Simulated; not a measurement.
# MgCu$_{4}$Cl$_{4}$O$_{4}$: field-gradient calculation

MgCu$_{4}$Cl$_{4}$O$_{4}$ (P1, 13 atoms in the cell), computed with DFT, PBE, plane-wave PAW, default files, scalar-relativistic, no spin polarisation.

The structure derives from a Materials Project entry. Figures and captions count atoms from 1; the log counts them from 0 in places.

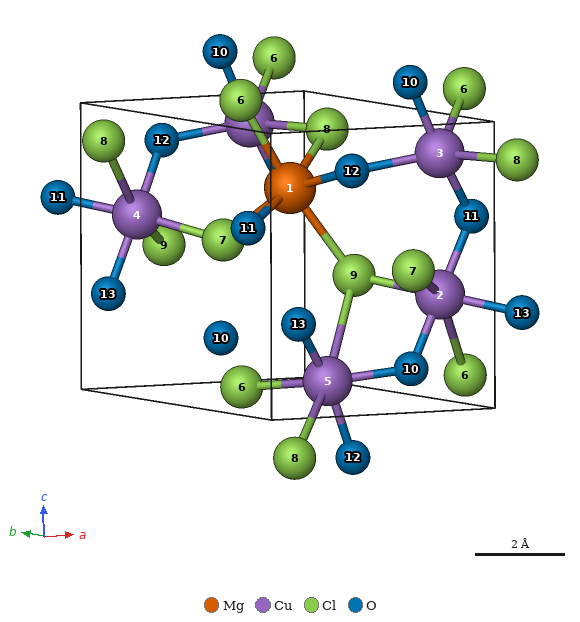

The structure as given in the input (ball-and-stick view of the cell of the calculation, seen at an oblique angle; bonded neighbours outside the cell are drawn too; atoms are numbered from 1 in the order of the input).

Input
```yaml
crystal:
  lattice:
    - [5.2981465532, 0.0, 0.0]
    - [-2.5595804604, 5.9702016914, 0.0]
    - [-0.0219816384, -0.1105151291, 6.5452013397]
  atoms:
    - { symbol: Mg, position: [0.397592, 0.366149, 0.754262] }
    - { symbol: Cu, position: [0.802267, 0.054305, 0.399168] }
    - { symbol: Cu, position: [0.761478, 0.006606, 0.899291] }
    - { symbol: Cu, position: [0.186453, 0.92438, 0.610604] }
    - { symbol: Cu, position: [0.274582, 0.027417, 0.122067] }
    - { symbol: Cl, position: [0.145701, 0.327725, 0.074405] }
    - { symbol: Cl, position: [0.357807, 0.672089, 0.541732] }
    - { symbol: Cl, position: [0.816247, 0.662739, 0.910718] }
    - { symbol: Cl, position: [0.650581, 0.328518, 0.442993] }
    - { symbol: O, position: [0.592347, 0.961622, 0.158623] }
    - { symbol: O, position: [0.994686, 0.11405, 0.657903] }
    - { symbol: O, position: [0.417036, 0.063013, 0.845554] }
    - { symbol: O, position: [0.03822, 0.901386, 0.343097] }
kpoints:
  mp_grid: { grid: [6, 5, 5] }
scf:
  occupations: { method: fermi_dirac, width: 0.05 }
hamiltonian:
  xc: pbe
  pseudopotentials: { kind: paw }
output:
  forces: true
  stress: true
  populations: true
  efg:
    quadrupole_moments_barn: { Mg: 0.1994, Cu: -0.22, Cl: -0.08112, O: -0.02558 }
    contact_densities: true
```

Hardware: 1 thread of Arm Neoverse V2, 112 GiB of memory available, shared host.

Run as:
```bash
dft run input.yaml --threads 1 --pin off --max-ram 3072MiB --backend cpu --events-out ev --progress --plain --runs-dir out
```

Output
```
Engine: dft, aarch64-unknown-linux-gnu
Pseudopotentials: kind: paw
Pseudopotential: Mg, paw, valence charge 10, recommended cutoff 420 eV (normal), Mg.paw
Pseudopotential: Cu, paw, valence charge 19, recommended cutoff 420 eV (normal), Cu.paw
Pseudopotential: Cl, paw, valence charge 7, recommended cutoff 420 eV (normal), Cl.paw
Pseudopotential: O, paw, valence charge 6, recommended cutoff 420 eV (normal), O.paw
Functional definition: PBE
  parameter kappa = 0.804
  parameter beta = 0.06672455060314922
  exchange = pbe_x(kappa = kappa, mu = beta*pi^2/3)
  correlation = pbe_c(beta = beta)
Crystal: 13 atoms, lattice volume = 207.031 Å³
Basis set: ecut = 420 eV, 4033 PW (Γ), exchange–correlation on 72×90×90 points (8 copies of the dense FFT grid, shifted against one another)
Bands: 83, of which v1, the nominal top of the filled ones, is band 69 counted from 1 (68 counted from 0)
Symmetry: 1 space group operations
Space group: P1 (ITA 1), of the structure as read, at distance tolerance 5.9e-5 Å
k-points: 76 of 150 (time reversal used)
Non-local potential: Mg, projectors of the file, l = 0: 3, l = 1: 2, l = 2: 1
Non-local potential: Cu, projectors of the file, l = 0: 3, l = 1: 2, l = 2: 3, l = 3: 1
Non-local potential: Cl, projectors of the file, l = 0: 2, l = 1: 2, l = 2: 2
Non-local potential: O, projectors of the file, l = 0: 2, l = 1: 2, l = 2: 1
PAW form: soft (Blöchl's): semilocal exchange-correlation on the pseudo side does not see the compensation charge
PAW one-centre angular grid: Mg, 110 points (default); XC on 64 Gauss nodes
PAW one-centre angular grid: Cu, 590 points (default); XC on 64 Gauss nodes
PAW one-centre angular grid: Cl, 110 points (default); XC on 64 Gauss nodes
PAW one-centre angular grid: O, 110 points (default); XC on 64 Gauss nodes
Initial density: superposition of atomic densities (neutral atoms: chi_scale 0, normalization atom), corrected by the library's trained network
Initial wavefunctions: pseudopotential atomic-orbital guess
Functional: x = pbe(κ = 0.804, μ = 0.2195149727645171), c = pbe(β = 0.06672455060314922)
SCF iter   1: F=—  HF=-35011.899609 eV  |F-HF|=—  |Δ(HF+E_count)|=         —  Δρ=8.60e-3  dr2=8.54e-2  ethr=1.77e-3  ⟨swp⟩=6.0  Hψ=24202  notcnv=0  defer=19
preconditioner: auto → LDOS  [metal: Δε(μ)=0.087 eV  Ē_g=10.916 eV  σ=0.050 eV  W_gap=0.41  n_scr=54 (ndim 8)  ℏωp=25.5 eV  f_vac=0.131  D(μ)=4.00/eV (n_scr^D=20)  β→1.0]
SCF iter   2: F=—  HF=-35011.889300 eV  |F-HF|=—  |Δ(HF+E_count)|=   1.03e-2  Δρ=3.88e-3  dr2=1.87e-2  ethr=6.19e-5  ⟨swp⟩=2.0  Hψ=11760  notcnv=0  defer=324
SCF iter   3: F=—  HF=-35011.886411 eV  |F-HF|=—  |Δ(HF+E_count)|=   2.89e-3  Δρ=1.64e-3  dr2=4.72e-3  ethr=1.35e-5  ⟨swp⟩=2.0  Hψ=10076  notcnv=0  defer=324
SCF iter   4: F=—  HF=-35011.885946 eV  |F-HF|=—  |Δ(HF+E_count)|=   4.65e-4  Δρ=4.40e-4  dr2=3.02e-4  ethr=3.42e-6  ⟨swp⟩=2.6  Hψ=9680  notcnv=0  defer=324
SCF iter   5: F=—  HF=-35011.885935 eV  |F-HF|=—  |Δ(HF+E_count)|=   1.11e-5  Δρ=2.16e-4  dr2=8.59e-5  ethr=2.19e-7  ⟨swp⟩=2.0  Hψ=9096  notcnv=0  defer=324
SCF iter   6: F=—  HF=-35011.885932 eV  |F-HF|=—  |Δ(HF+E_count)|=   2.29e-6  Δρ=8.17e-5  dr2=1.13e-5  ethr=6.23e-8  ⟨swp⟩=2.1  Hψ=7981  notcnv=0  defer=324
SCF iter   7: F=—  HF=-35011.885933 eV  |F-HF|=—  |Δ(HF+E_count)|=   3.17e-7  Δρ=5.10e-5  dr2=4.23e-6  ethr=8.18e-9  ⟨swp⟩=1.3  Hψ=6668  notcnv=0  defer=324
SCF iter   8: F=—  HF=-35011.885933 eV  |F-HF|=—  |Δ(HF+E_count)|=   2.73e-7  Δρ=2.20e-5  dr2=7.79e-7  ethr=3.06e-9  ⟨swp⟩=1.0  Hψ=5984  notcnv=0  defer=324
SCF iter   9: F=—  HF=-35011.885933 eV  |F-HF|=—  |Δ(HF+E_count)|=   6.98e-9  Δρ=1.02e-5  dr2=1.74e-7  ethr=5.65e-10  ⟨swp⟩=1.3  Hψ=6008  notcnv=0  defer=324
SCF iter  10: F=-35011.885933 eV  HF=-35011.885933 eV  |F-HF|=9.63e-9  |Δ(HF+E_count)|=   1.00e-9  Δρ=2.82e-6  dr2=1.23e-8  ethr=7.25e-11  ⟨swp⟩=9.2  Hψ=21860  notcnv=0
SCF 1 converged in 10 iterations: F = -35011.885933 eV  dr2 = 1.23e-8
  greatest PAW one-centre occupation: 1.000 electrons in one spin orbital (limit 2), on the Cu atom at site 2 (counted from 0), in its partial waves of l = 0
```

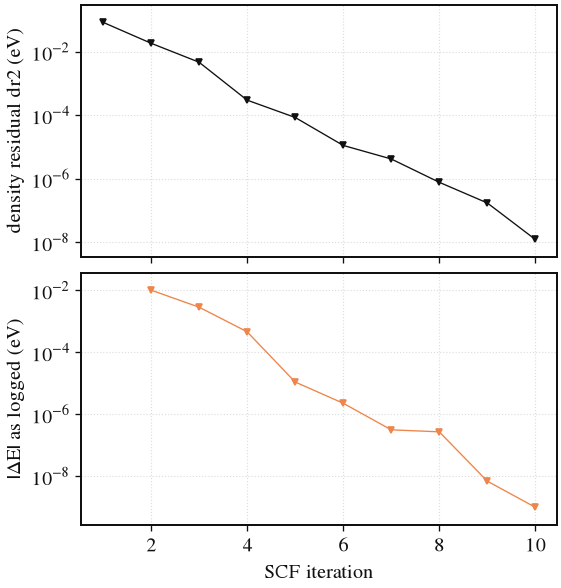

Convergence of the self-consistent field: density residual dr2 and size of the energy change against the SCF iteration. The residual falls at every step.

```
SCF converged after 10 iterations
Free energy (F): -35011.885933 eV
Harris-Foulkes:  -35011.885933 eV  (|F-HF|=9.63e-9)
Internal energy: -35011.840557 eV  (E = F + TS)
E sigma→0 (E₀):  -35011.863245 eV
Entropy (-TS):   -0.045375 eV (-3.490 meV/atom)
Fermi energy:    5.868312 eV
--- Per-component energies (eV) ---
  E_band       = -2661.945687
  E_kinetic    = 2599.620487
  E_local      = -30684.426790  (includes V_loc(G=0)·N_el)
  E_nonlocal   = 1950.045004
  E_hartree    = 13378.710651
  E_xc         = -1104.098999
  E_vxc        = -1355.287959  (∫ρ·V_xc dr)
  E_paw        = -10193.955612  (= ΣΔE_a)
  E_vpaw       = -1929.338897  (= ΣTr[D̂ρ^β])
  E_aug_tail   = 0.011040  (compensation charges beyond the density's cutoff)
  E_ewald      = -10957.746338
  E_smearing   = -0.045375  (= −TS)
  E_closure    = -0.000000  (closes the sum)
  Σ components = -35011.885933   (vs F -35011.885933, Δ=0.00e0)
--- Forces (eV/Å), atoms counted from 1 ---
  atom   1  Mg    -0.00524228    -0.00901893     0.00627650
  atom   2  Cu     0.03005714     0.01213674    -0.02586953
  atom   3  Cu    -0.01363406     0.06583009     0.04898954
  atom   4  Cu    -0.01734014    -0.01646364    -0.02549888
  atom   5  Cu     0.01076529    -0.04282500    -0.02121528
  atom   6  Cl    -0.00519346     0.00509373    -0.00954430
  atom   7  Cl    -0.00545508     0.00827057    -0.01153344
  atom   8  Cl     0.00574723    -0.00888563     0.00788431
  atom   9  Cl     0.00090486     0.00795503     0.00823993
  atom  10  O     -0.01205855    -0.02916502     0.00351043
  atom  11  O     -0.01516151    -0.08031440    -0.02167887
  atom  12  O      0.00316780     0.02505586    -0.02462181
  atom  13  O      0.02344867     0.06233436     0.06506336
  max |Σ_I F_I| component: 5.90e-6 eV/Å
--- Stress (GPa, compression-positive) ---
        0.454225      -0.044028      -0.006941
       -0.044027       0.552259      -0.040233
       -0.006942      -0.040237       0.316661
  P = ⅓ Tr σ = 0.4410 GPa (4.410 kbar)
--- PAW observables at the nuclei: V_zz in 10²¹ V/m², potentials from the cell's mean, atoms counted from 1 ---
  atom   1  Mg V_zz =    -0.824257   η = 0.0804   by run symmetry: allowed   C_q = -3.9741 MHz
            electrostatic potential = -1100.459814 V   contact ρ = 7796.253411 e/Å³
  atom   2  Cu V_zz =   -11.863087   η = 0.2383   by run symmetry: allowed   C_q = +63.1066 MHz
            electrostatic potential = -3751.179745 V   contact ρ = 147555.929108 e/Å³
  atom   3  Cu V_zz =   +12.104628   η = 0.4683   by run symmetry: allowed   C_q = -64.3915 MHz
            electrostatic potential = -3751.669053 V   contact ρ = 147548.739478 e/Å³
  atom   4  Cu V_zz =   -11.755915   η = 0.0597   by run symmetry: allowed   C_q = +62.5365 MHz
            electrostatic potential = -3751.100705 V   contact ρ = 147556.312114 e/Å³
  atom   5  Cu V_zz =   -10.356985   η = 0.3488   by run symmetry: allowed   C_q = +55.0948 MHz
            electrostatic potential = -3751.465166 V   contact ρ = 147553.062816 e/Å³
  atom   6  Cl V_zz =    +9.693899   η = 0.0998   by run symmetry: allowed   C_q = -19.0143 MHz
            electrostatic potential = -1774.995133 V   contact ρ = 24096.947005 e/Å³
  atom   7  Cl V_zz =   +17.184121   η = 0.3671   by run symmetry: allowed   C_q = -33.7062 MHz
            electrostatic potential = -1775.275860 V   contact ρ = 24095.546090 e/Å³
  atom   8  Cl V_zz =   +11.478137   η = 0.6291   by run symmetry: allowed   C_q = -22.5141 MHz
            electrostatic potential = -1775.571545 V   contact ρ = 24095.833073 e/Å³
  atom   9  Cl V_zz =   +16.173663   η = 0.3734   by run symmetry: allowed   C_q = -31.7242 MHz
            electrostatic potential = -1775.322330 V   contact ρ = 24096.247077 e/Å³
  atom  10  O  V_zz =   -15.300925   η = 0.0777   by run symmetry: allowed   C_q = +9.4640 MHz
            electrostatic potential = -620.167541 V   contact ρ = 2160.383467 e/Å³
  atom  11  O  V_zz =    -6.620138   η = 0.4680   by run symmetry: allowed   C_q = +4.0947 MHz
            electrostatic potential = -619.811498 V   contact ρ = 2158.929961 e/Å³
  atom  12  O  V_zz =    -9.554188   η = 0.5625   by run symmetry: allowed   C_q = +5.9095 MHz
            electrostatic potential = -620.173521 V   contact ρ = 2159.257738 e/Å³
  atom  13  O  V_zz =    -8.730960   η = 0.2248   by run symmetry: allowed   C_q = +5.4003 MHz
            electrostatic potential = -620.055835 V   contact ρ = 2160.072060 e/Å³
--- Band table (eV; the first three rows and the last of 76) ---
  k-point 0: bands = ["-106.9746", "-106.8773", "-106.5826", "-106.3388", "-68.7588", "-64.6225", "-64.6039", "-64.5897", "-64.4353", "-64.2812", "-64.1857", "-64.0858", "-63.7602", "-63.6637", "-63.5982", "-63.4619", "-63.3314", "-35.5351", "-35.5114", "-35.4988", "-12.6887", "-11.9830", "-11.7752", "-11.5420", "-9.0123", "-8.7929", "-8.4687", "-8.2599", "-0.3355", "0.0799", "0.3274", "0.4093", "0.7070", "0.8528", "1.1601", "1.3455", "1.5048", "1.5979", "1.8495", "1.8942", "2.0567", "2.0716", "2.4563", "2.6295", "2.6944", "2.7607", "3.0231", "3.1114", "3.2736", "3.3884", "3.4483", "3.5101", "3.6446", "3.7814", "3.8554", "3.8770", "3.9423", "4.1036", "4.1337", "4.2523", "4.3355", "4.4526", "4.6017", "4.7372", "4.8733", "5.1410", "5.1813", "5.4659", "5.8201", "6.1770", "6.4595", "6.6393", "9.6867", "12.2997", "12.4944", "12.7701", "13.1368", "13.4038", "13.6217", "13.8814", "14.1952", "14.4420", "14.6577"]
  k-point 1: bands = ["-106.9746", "-106.8773", "-106.5826", "-106.3388", "-68.7588", "-64.6225", "-64.6039", "-64.5897", "-64.4353", "-64.2812", "-64.1857", "-64.0858", "-63.7602", "-63.6637", "-63.5982", "-63.4619", "-63.3314", "-35.5351", "-35.5114", "-35.4988", "-12.6490", "-12.0800", "-11.7296", "-11.5352", "-9.0030", "-8.8074", "-8.4628", "-8.2569", "-0.3164", "0.0836", "0.3414", "0.4351", "0.7776", "0.8364", "1.1449", "1.2843", "1.4762", "1.6417", "1.8547", "1.8648", "2.0312", "2.1295", "2.4254", "2.5997", "2.6686", "2.7184", "2.9048", "3.1037", "3.2915", "3.3167", "3.5057", "3.5286", "3.6635", "3.7661", "3.8045", "3.8359", "4.0018", "4.0996", "4.1865", "4.3202", "4.4357", "4.5102", "4.6164", "4.7505", "4.8940", "5.1557", "5.1708", "5.4865", "5.7308", "6.0842", "6.4058", "6.6756", "10.0022", "12.0571", "12.3892", "12.8233", "13.2000", "13.4597", "13.4935", "13.8842", "14.1157", "14.4220", "14.7862"]
  k-point 2: bands = ["-106.9746", "-106.8773", "-106.5826", "-106.3388", "-68.7588", "-64.6225", "-64.6039", "-64.5898", "-64.4353", "-64.2812", "-64.1857", "-64.0858", "-63.7602", "-63.6637", "-63.5982", "-63.4619", "-63.3314", "-35.5351", "-35.5114", "-35.4988", "-12.5572", "-12.2312", "-11.6894", "-11.5236", "-8.9852", "-8.8324", "-8.4546", "-8.2520", "-0.2680", "0.1143", "0.3026", "0.5164", "0.7732", "0.8573", "1.1014", "1.2851", "1.4946", "1.6612", "1.7249", "1.8683", "2.0684", "2.2227", "2.4000", "2.4689", "2.6512", "2.7338", "2.8404", "2.9282", "3.1924", "3.4051", "3.5029", "3.5611", "3.6450", "3.7237", "3.7730", "3.8332", "4.0017", "4.1169", "4.2288", "4.3484", "4.5241", "4.6589", "4.7391", "4.8575", "4.9342", "5.1452", "5.2031", "5.5201", "5.5949", "5.9016", "6.3334", "6.6852", "10.7053", "11.5644", "12.2466", "12.7750", "13.1272", "13.3725", "13.6906", "13.8176", "14.0653", "14.6236", "14.8746"]
  k-point 75: bands = ["-106.9746", "-106.8773", "-106.5826", "-106.3388", "-68.7588", "-64.6225", "-64.6038", "-64.5898", "-64.4353", "-64.2812", "-64.1857", "-64.0857", "-63.7602", "-63.6637", "-63.5982", "-63.4619", "-63.3314", "-35.5351", "-35.5115", "-35.4988", "-12.4968", "-12.1797", "-11.7660", "-11.5402", "-8.9612", "-8.7207", "-8.5976", "-8.3065", "-0.4446", "-0.2525", "0.4121", "0.5920", "0.7275", "0.8987", "1.0526", "1.2490", "1.4179", "1.5266", "1.7708", "1.9182", "2.0834", "2.2794", "2.4694", "2.5830", "2.7208", "2.8396", "2.9256", "3.1324", "3.2101", "3.2887", "3.5421", "3.6464", "3.7026", "3.7753", "3.9473", "4.0492", "4.0823", "4.1482", "4.1945", "4.3375", "4.4699", "4.5707", "4.7096", "4.8163", "4.9021", "5.0492", "5.1593", "5.3660", "5.6918", "5.9671", "6.3252", "6.5440", "11.5680", "11.9866", "12.3360", "12.6457", "13.2131", "13.2624", "13.5397", "13.8586", "14.0454", "14.5749", "14.8129"]
--- Löwdin populations: 13 sites ---
  site symbol       q [e]
     0     Mg      8.4712
     1     Cu     17.8618
     2     Cu     17.9237
     3     Cu     17.8816
     4     Cu     17.8875
     5     Cl      7.4485
     6     Cl      7.4646
     7     Cl      7.5345
     8     Cl      7.4619
     9      O      6.7506
    10      O      6.8883
    11      O      6.9252
    12      O      6.7699
  spilling = 0.005294 (of n_electrons = 138.000000)
```

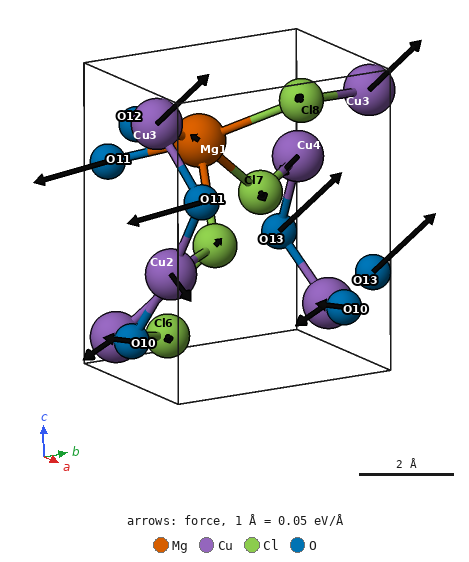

Forces on the atoms as black arrows (ball-and-stick view of the cell of the calculation, seen slightly off an axis; atoms are numbered from 1 in the order of the input). The largest act on O13 (0.09 eV/Å); O11 (0.08 eV/Å); Cu3 (0.08 eV/Å); Cu5 (0.05 eV/Å), among others. The geometry is not a stationary point of this energy.

Results in brief

| quantity | value |
| --- | --- |
| outcome | converged |
| space group (tolerance 0.01 Å) | P1 (1) |
| electrons treated | 138 |
| free energy | −35011.8859 eV |
| Fermi energy | 5.868 eV |
| pressure | 0.44 GPa |
| field gradient V_zz (10²¹ V/m²) | Mg −0.82, Cu −11.86, Cu 12.10, Cu −11.76, Cu −10.36, Cl 9.69, Cl 17.18, Cl 11.48 (the first 8 of 13 sites) |
| largest force (length of the vector) | 0.093 eV/Å |
| wall time | 3.1 min |
| peak memory | 1.1 GiB |

The run has no spin polarisation, so a magnetic state may lie lower.
